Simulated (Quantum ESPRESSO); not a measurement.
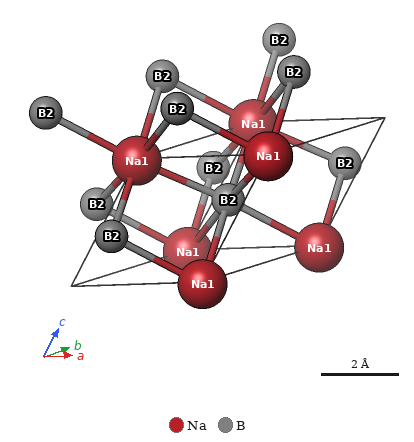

**Figure 1.** The input geometry (ball-and-stick view of the cell of the calculation, seen at an oblique angle; bonded neighbours outside the cell are drawn too; atoms are numbered from 1 in the order of the input). An atom can appear more than once, as a periodic image. Near neighbours in the periodic cell (some may lie outside the picture): Na has 6 B at 2.56 to 2.81 Å; B has 6 Na at 2.56 to 2.81 Å.

# NaB: geometry relaxation

NaB (P1, 2 atoms in the cell), computed with Kohn-Sham DFT of a periodic cell, PBE with D3, GBRV 1.5 PBEsol, no spin polarisation (Quantum ESPRESSO 7.5).

The structure derives from a Materials Project entry.

The input
```python
import numpy as np
from ase.calculators.espresso import Espresso, EspressoProfile
from ase.io import read

atoms = read('NaB.xyz')

input_data = {
    'control': {'calculation': 'scf', 'prefix': 'pwscf', 'outdir': './tmp', 'tprnfor': True, 'tstress': True, 'disk_io': 'low'},
    'system': {'ecutwfc': 45.0, 'ecutrho': 360.0, 'nbnd': 12, 'input_dft': 'pbe', 'occupations': 'smearing', 'smearing': 'mv', 'degauss': 0.00367493, 'vdw_corr': 'grimme-d3', 'dftd3_version': 3},
    'electrons': {'conv_thr': 4e-10, 'electron_maxstep': 120, 'mixing_beta': 0.5},
}
pseudopotentials = {'B': 'b_pbesol_v1.4.uspp.F.UPF', 'Na': 'na_pbesol_v1.5.uspp.F.UPF'}
profile = EspressoProfile(command='pw.x', pseudo_dir='pseudo')
dft = Espresso(profile=profile, input_data=input_data, pseudopotentials=pseudopotentials, kpts=(6, 6, 6), koffset=(0, 0, 0))
atoms.calc = dft

from ase.optimize import BFGSLineSearch
done = BFGSLineSearch(atoms, trajectory='opt.traj').run(fmax=0.02, steps=30)
print('converged', done)
print(f'energy {atoms.get_potential_energy():.8f} eV')
print('forces (eV/A)')
print(np.round(atoms.get_forces(), 6))
print('stress (eV/A^3, Voigt)')
print(np.round(atoms.get_stress(), 8))
print(f'Fermi level {dft.get_fermi_level():.4f} eV')
```

File NaB.xyz
```
2
Lattice="0.0000000000 2.6838690000 2.6838690000 2.6838690000 0.0000000000 2.6838690000 2.6838690000 2.6838690000 0.0000000000" Properties=species:S:1:pos:R:3 pbc="T T T"
Na     5.3062235615      2.6810324725      2.6997572898
B      2.7453834385      2.6867055275      2.6679807102
```

Run on 1 thread of Intel Xeon @ 2.50GHz (Skylake/Cascade Lake), 16 GiB of memory available, shared host.

Launch command:
```bash
OMP_NUM_THREADS=1 python run.py
```

Output
```
Step[ FC]          Energy          fmax
BFGSLineSearch:    0[  0]    -1381.377644       0.3062
BFGSLineSearch:    1[  2]    -1381.396837       0.0058
converged True
energy -1381.39683724 eV
forces (eV/A)
[[-0.005013  0.000568 -0.002904]
 [ 0.005013 -0.000568  0.002904]]
stress (eV/A^3, Voigt)
[-0.00144977 -0.00144793 -0.00144885 -0.          0.         -0.        ]
Fermi level 2.5593 eV
```

Trajectory as extended XYZ (Å, eV, eV/Å), 2 frames, from step=0 to step=1
```
2
Lattice="0.0000 2.6839 2.6839 2.6839 0.0000 2.6839 2.6839 2.6839 0.0000" Properties=species:S:1:pos:R:3:forces:R:3 step=0 energy=-1381.37764
Na    5.3062    2.6810    2.6998    0.2972   0.0129  -0.0725
B     2.7454    2.6867    2.6680   -0.2972  -0.0129   0.0725
2
Lattice="0.0000 2.6839 2.6839 2.6839 0.0000 2.6839 2.6839 2.6839 0.0000" Properties=species:S:1:pos:R:3:forces:R:3 step=1 energy=-1381.39684
Na    5.3688    2.6837    2.6845   -0.0050   0.0006  -0.0029
B     2.6828    2.6840    2.6832    0.0050  -0.0006   0.0029
```

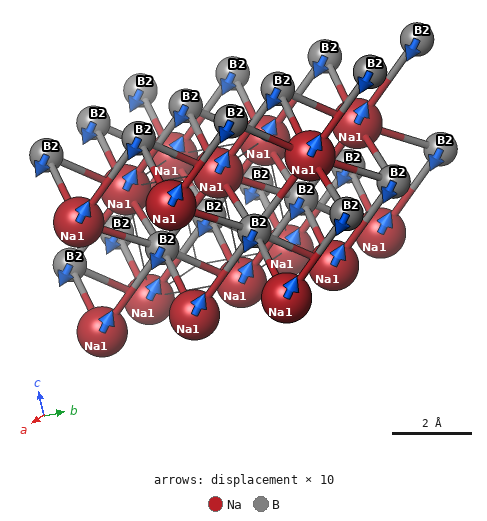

**Figure 2.** The starting structure with the displacements as blue arrows, magnified 10 times (ball-and-stick view of the cell of the calculation, repeated 2 × 2 × 1, with bonded neighbours outside it, seen slightly off an axis). The energy falls by 19.2 meV per cell of the calculation in 1 geometry step. Largest force component: 0.3 eV/Å at the start, 0.005 eV/Å at the end. The largest moves, 0.064 Å, are those of Na1 and B2. Largest moves by element: Na 0.064 Å, B 0.064 Å. The cell stays as it was. Among the contacts that change: Na1–B2 2.807 → 2.682 Å. Among the angles that change: B2–Na1–B2 174.7° → 179.9°, Na1–B2–Na1 174.7° → 179.9°, Na1–B2–Na1 93.4° → 90.0°. The space group (tolerance 0.01 Å) goes from P1 (No. 1) to Fm-3m (No. 225). (Atoms are counted from 1 in the order of the input.)

Results in brief

| quantity | value |
| --- | --- |
| outcome | converged |
| space group (tolerance 0.01 Å) | P1 (1) → Fm-3m (225) |
| electrons treated | 12 |
| free energy | −1381.3970 eV |
| Fermi energy | 2.559 eV |
| gap on the k-point mesh | none (metallic) |
| pressure | 0.23 GPa |
| final volume | 38.66 Å³ |
| largest force (length of the vector) at the end | 0.006 eV/Å |
| final cell | a = 3.796 Å, b = 3.796 Å, c = 3.796 Å, α = 60.00°, β = 60.00°, γ = 60.00° |
| wall time | 62 s |
| peak memory | 0.14 GiB |

Further notes kept with the run: potentials made for another functional. Points of doubt noted for this run: coarse mesh; potentials made for another functional.
